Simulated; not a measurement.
# ZnAu: phonon dispersion

ZnAu (space group Pm3̄m, No. 221); a = 3.186 Å. The plot shows phonons computed with PBE by density-functional perturbation theory on 4 × 4 × 4 wavevectors (a plane-wave cutoff of 420 eV and 16 × 16 × 16 k-points), at the computed lattice constants. Acoustic and optical branches have colours of their own. The density of states is smoothed a little.

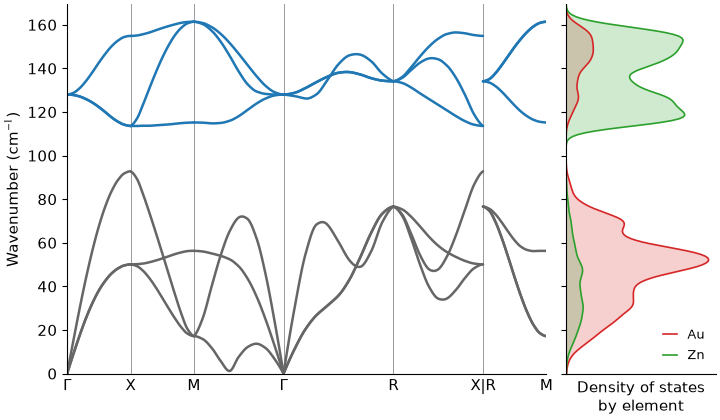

Six branches are drawn, three for each of the two atoms of the primitive cell. Between 92.8 and 114 cm⁻¹ there are no modes; this gap parts the acoustic from the optical branches. Under the gap Au carries about 85 % of the kinetic energy, over it Zn carries about 85 %. Half of the modes lie below 93.0 cm⁻¹. Along Γ–X, for example, the two lowest branches coincide: they are the transverse acoustic pair, which reaches 50.1 cm⁻¹ at X. The zero-point energy comes to 17.1 meV per atom.

Cost of the run (DFPT phonons, PBE, ZnAu, 2 atoms, k-mesh 16×16×16, cutoff 420 eV, q-mesh 4×4×4): 10 min of wall time on 4 threads of Intel Xeon Platinum 8488C (Sapphire Rapids), shared host.
